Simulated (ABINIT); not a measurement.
## Cs2AgSbBr6 (Fm-3m): one start, several treatments of the self-energy

How much does the gap of Cs2AgSbBr6 (Fm-3m) depend on the approximation to the self-energy?

Program: ABINIT 10.8.3. Level of theory: PBEsol and many-body steps on it, plane waves. Results are calculated unless marked as measured.

**Experimental background.**

- Gap 2.18 eV: indirect optical gap from Tauc plot; photothermal deflection spectroscopy; film (solution-processed film on quartz, about 200 nm thick) (“Bandgap Lowering in Mixed Alloys of Cs2Ag(SbxBi1-x)Br6 Double Perovskite Thin Films”, 2020, arxiv:2007.00388).

This is a report of a sequence of runs, with most program output left out.

### Step 1. Starting point

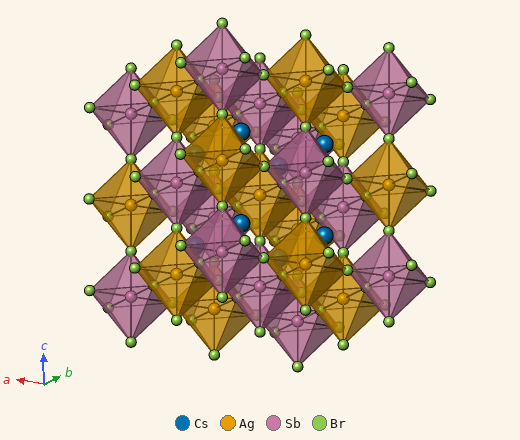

The cell as given, from a free direction (caesium blue, silver orange, antimony pink, bromine green). This picture shows the conventional cell, with its axes. Some periodic images of atoms are drawn too.

The cell and positions are those that the Materials Project relaxed with its own functionals (PBE, PBE+U or r2SCAN), kept fixed. Spin-orbit coupling is left out unless a step names it.

### Step 2. Empty states on the mesh, 2×2×2 mesh, 362 bands

This step: ABINIT 10.8.3; DFT, PBEsol, plane waves, norm-conserving pseudopotentials.

The sums over transitions need many empty states on a uniform mesh; this step solves for them.

File run.abi:

```
acell 3*1.0 Angstrom
rprim 
  0.000000000000 5.689253000000 5.689253000000
  5.689253000000 0.000000000000 5.689253000000
  5.689253000000 5.689253000000 0.000000000000
ntypat 4
znucl 55 47 51 35
natom 10
typat 1 1 2 3 4 4 4 4 4 4
xred 
  0.750000000000 0.750000000000 0.750000000000
  0.250000000000 0.250000000000 0.250000000000
  0.500000000000 0.500000000000 0.500000000000
  0.000000000000 0.000000000000 0.000000000000
  0.751554000000 0.248446000000 0.248446000000
  0.248446000000 0.248446000000 0.751554000000
  0.248446000000 0.751554000000 0.751554000000
  0.248446000000 0.751554000000 0.248446000000
  0.751554000000 0.248446000000 0.751554000000
  0.751554000000 0.751554000000 0.248446000000
pp_dirpath "pseudos"
pseudos "Cs.upf, Ag.upf, Sb.upf, Br.upf"
ecut 40
ngkpt 2 2 2
nshiftk 1
shiftk 0 0 0
kptopt 1
chksymbreak 0
iscf -2
irdden 1
istwfk *1
nband 362
nbdbuf 32
tolwfr 1e-09
nstep 60
prtvol 0
indata_prefix "in"
outdata_prefix "out"
tmpdata_prefix "tmp"
```

Run with:

```bash
> OMP_NUM_THREADS=2 mpirun -n 3 abinit run.abi > log
```

Elapsed: 12 min, on 3 MPI ranks of Arm Neoverse V1, shared host; peak memory 1.3 GiB.

Numbers from this step:

```
gap                                                           : 0.8123 eV
k of the valence top                                          : 0.5, 0.5, 0
k of the conduction bottom                                    : 0.5, 0, 0
least direct gap                                              : 1.981 eV
k points computed                                             : 3
lowest point of the top converged band, above the valence top : 38.86 eV
```

On this mesh the gap is 0.812 eV.

The density comes from a self-consistent run that is not shown.

### Step 3. Screening, 2×2×2 mesh, 182 bands, screening to 114.3 eV

The RPA dielectric matrix is built and inverted for each q.

This step: RPA screening on PBEsol, plane waves, norm-conserving pseudopotentials.

run.abi, as its differences from that of step 2:

```diff
@@ -28,10 +28,11 @@
 chksymbreak 0
-iscf -2
-irdden 1
 istwfk *1
-nband 362
-nbdbuf 32
-tolwfr 1e-09
-nstep 60
-prtvol 0
+occopt 1
+irdwfk 1
+optdriver 3
+nband 182
+ecuteps 4.2
+inclvkb 2
+awtr 1
+symchi 1
 indata_prefix "in"
```

Run with:

```bash
> OMP_NUM_THREADS=1 mpirun -n 8 abinit run.abi > log
```

The job ended after 4 min (8 MPI ranks; peak memory 15 GiB).

Numbers from this step:

* ε∞ with local fields, on this mesh, along the program's q direction: 6.549
* the same without local fields: 7.771
* plasma frequency: 24.63 eV
* plane waves in the screening matrix: 965

Local fields lower ε∞ by 16 %. On a Γ-centred mesh this coarse the value itself is usually too large, while a short band sum pulls it down.

### Step 4. G0W0, Godby-Needs plasmon pole

The self-energy is evaluated for the states that the input lists, and the levels follow from it, in one-shot runs by the linearised quasiparticle equation.

This step: G0W0 on PBEsol, plane waves, norm-conserving pseudopotentials.

run.abi, as its differences from that of step 3:

```diff
@@ -31,8 +31,19 @@
 irdwfk 1
-optdriver 3
+optdriver 4
 nband 182
+gwcalctyp 0
+ecutsigx 40
+symsigma 1
+nkptgw 3
+kptgw 
+  0.5000000000 0.5000000000 0.0000000000
+  0.5000000000 0.0000000000 0.0000000000
+  0.0000000000 0.0000000000 0.0000000000
+bdgw 
+  80 83
+  79 84
+  80 84
 ecuteps 4.2
-inclvkb 2
-awtr 1
-symchi 1
+irdscr 1
+ppmodel 1
 indata_prefix "in"
```

Run time: 76 s. Hardware: 8 MPI ranks; peak memory 9.2 GiB; 10 min of CPU time.

This step gave:

```yaml
g0w0_gap_on_the_points_computed: 2.533 eV
starting_gap_on_the_mesh: 0.8123 eV
k_of_the_valence_top: 0.5, 0.5, 0
k_of_the_conduction_bottom: 0.5, 0, 0
z_at_the_valence_top: 0.789
z_at_the_conduction_bottom: 0.812
least_direct_g0w0_gap_on_the_computed_points: 3.735 eV
```

The gap on the mesh goes from 0.81 eV to 2.53 eV, a correction of +1.72 eV.

### Step 5. G0W0, Hybertsen-Louie plasmon pole

run.abi, as its differences from that of step 4:

```diff
@@ -47,3 +47,3 @@
 irdscr 1
-ppmodel 1
+ppmodel 2
 indata_prefix "in"
```

The job ended after 77 s (8 MPI ranks; peak memory 9.2 GiB).

Numbers from this step:

```
G0W0 gap on the points computed              : 2.618 eV
starting gap on the mesh                     : 0.8123 eV
k of the valence top                         : 0.5, 0.5, 0
k of the conduction bottom                   : 0.5, 0, 0
Z at the valence top                         : 0.879
Z at the conduction bottom                   : 0.885
least direct G0W0 gap on the computed points : 3.918 eV
```

Against G0W0 in ABINIT (2×2×2 mesh, 182 bands, screening to 114.3 eV, Godby-Needs plasmon pole), the gap moves by +0.085 eV.

### Step 6. G0W0, Engel-Farid plasmon pole

run.abi, as its differences from that of step 5:

```diff
@@ -47,3 +47,3 @@
 irdscr 1
-ppmodel 2
+ppmodel 4
 indata_prefix "in"
```

The job ended after 66 s (8 MPI ranks; peak memory 8.9 GiB).

This step gave:

* G0W0 gap on the points computed: 2.431 eV
* starting gap on the mesh: 0.8123 eV
* k of the valence top: 0.5, 0.5, 0
* k of the conduction bottom: 0.5, 0, 0
* least direct G0W0 gap on the computed points: 3.710 eV

Against G0W0 in ABINIT (2×2×2 mesh, 182 bands, screening to 114.3 eV, Godby-Needs plasmon pole), the gap moves by −0.102 eV.

### Step 7. One-shot Hartree-Fock

This step: one-shot Hartree-Fock on PBEsol, plane waves, norm-conserving pseudopotentials.

run.abi, as its differences from that of step 6:

```diff
@@ -32,4 +32,4 @@
 optdriver 4
-nband 182
-gwcalctyp 0
+nband 85
+gwcalctyp 5
 ecutsigx 40
@@ -45,5 +45,4 @@
   80 84
-ecuteps 4.2
-irdscr 1
-ppmodel 4
+ixc_sigma 40
+fftgw 31
 indata_prefix "in"
```

Elapsed: 19 s, on 8 MPI ranks; peak memory 8 GiB.

This step gave:

* quasiparticle gap on the points computed: 7.812 eV
* starting gap on the mesh: 0.8123 eV
* k of the valence top: 0.5, 0.5, 0
* k of the conduction bottom: 0.5, 0, 0
* least direct quasiparticle gap on the computed points: 8.579 eV

Against G0W0 in ABINIT (2×2×2 mesh, 182 bands, screening to 114.3 eV, Godby-Needs plasmon pole), the gap moves by +5.279 eV.

### Step 8. The runs together

Times are wall times on 8 MPI ranks of Arm Neoverse V1, shared host, good to a factor of about two. A run's time includes the screening step that it read.

| run | mesh | bands | screening cutoff (eV) | DFT gap (eV) | gap on the mesh (eV) | direct (eV) | ε∞ used | time |
| --- | --- | --- | --- | --- | --- | --- | --- | --- |
| G0W0, Godby-Needs plasmon pole | 2×2×2 | 182 | 114.3 | 0.812 | 2.533 | 3.735 | 6.55 | 5.3 min |
| G0W0, Hybertsen-Louie plasmon pole | 2×2×2 | 182 | 114.3 | 0.812 | 2.618 | 3.918 | 6.55 | 5.3 min |
| G0W0, Engel-Farid plasmon pole | 2×2×2 | 182 | 114.3 | 0.812 | 2.431 | 3.710 | 6.55 | 5.1 min |
| one-shot Hartree-Fock | 2×2×2 | - | - | 0.812 | 7.812 | 8.579 | - | 19 s |

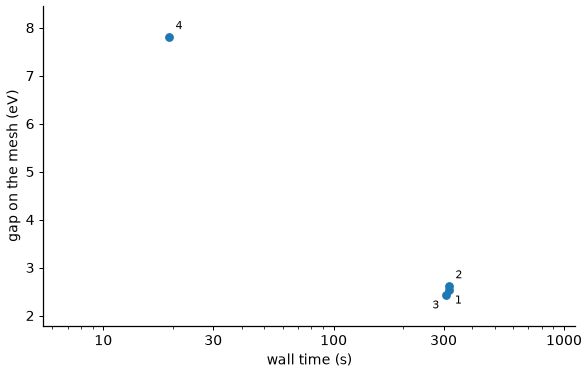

Result against wall time. Points are numbered: 1 G0W0, Godby-Needs plasmon ; 2 G0W0, Hybertsen-Louie plas; 3 G0W0, Engel-Farid plasmon ; 4 one-shot Hartree-Fock.

### Step 9. Outcome

| Quantity | Value |
| --- | --- |
| G0W0, Godby-Needs plasmon pole | 2.533 eV |
| G0W0, Hybertsen-Louie plasmon pole | 2.618 eV |
| G0W0, Engel-Farid plasmon pole | 2.431 eV |
| one-shot Hartree-Fock | 7.812 eV |
| known limits | not at the basis limit; d shell near the gap, gap tends to lie low; no spin-orbit coupling; coarse k mesh |

G0W0, Hybertsen-Louie plasmon pole: +0.085 eV against G0W0, Godby-Needs plasmon pole. G0W0, Engel-Farid plasmon pole: −0.102 eV against G0W0, Godby-Needs plasmon pole. One-shot Hartree-Fock: +5.279 eV against G0W0, Godby-Needs plasmon pole. Bare exchange alone opens the gap to 7.81 eV; against G0W0, correlation takes back 5.28 eV. Against experiment, by G0W0, Godby-Needs plasmon pole: the gap of 2.53 eV lies +0.35 eV from the measured 2.18 eV (indirect, 2020). These are gaps on the mesh, at modest bands and cutoff. The calculation has static nuclei and no excitons; a measured gap holds zero-point and thermal motion, which mostly lowers it. Bands and cutoff are finite, so the gap is not at the basis limit. The miss can reach some tenths of an eV and take either sign; the mesh is an error of its own. The 2×2×2 mesh is coarse for this cell, which bears on the long-range parts of exchange and screening. A d shell, filled or nearly so, lies near the gap. One-shot GW converges very slowly in bands there, not always from below, and on a semilocal start the gap tends to come out low; starts rich in exact exchange can overshoot instead. The many-body steps are scalar-relativistic: spin-orbit coupling is not in them.

[Paths, hosts, dates, memory and timing lines, banners, echoed tables and standing remarks are left out of the program output.]

[Logs are printed without paths, hosts, clocks, repeated set-up lines and the standing remarks that a program may print on its own settings, such as how far it seeks lower states.]

[Runs of the session that timed out or met a known fault of the program may be left out.]

[Hosts, paths, dates, database ids (printed as entryN), source tags and the programs' standing remarks are cut or masked in the printed files.]

[G0W0 gaps are taken among the corrected bands and points alone; a level outside them can change the order at an edge.]

[Where the unnamed code stands beside ABINIT at settings called matched, ABINIT's density can come from a denser mesh and the files from another edition; pairs whose starting gaps differed by over 0.03 eV were left out, so agreement reads better than it is.]
